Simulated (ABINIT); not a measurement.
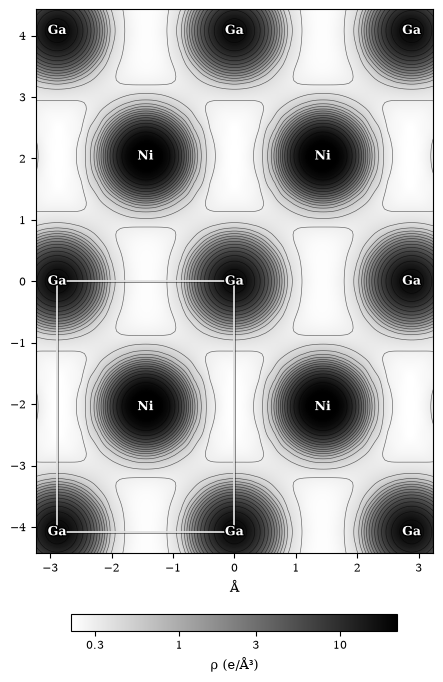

The picture shows: GaNi. Valence charge density (pseudo) on the (011̄) plane of the conventional cell.

Space group Pm-3m; computed pressure about 6 GPa in this cell; spin-polarised.

Level of theory: ABINIT Kohn-Sham DFT of a periodic cell, PBE, JTH PAW PBE v2.0 (ABINIT).

The density is the valence pseudo-density of a PAW calculation; it isn't the true density close to the nuclei.

Q: Interpret the plot.

A:
- The plane passes through Ga and Ni nuclei.
- Ga–Ni (2.50 Å): ρ at the midpoint is about 0.32 e/Å³.
- Between the atoms the lowest density in this plane is 0.21 e/Å³.

Cost: the PBE single point behind this (2 atoms in its input) took 1.8 min (wall time) on one thread of Arm Neoverse V1. Launch command: `abinit run.abi > log 2>&1`. The host was shared, so the time is rough.
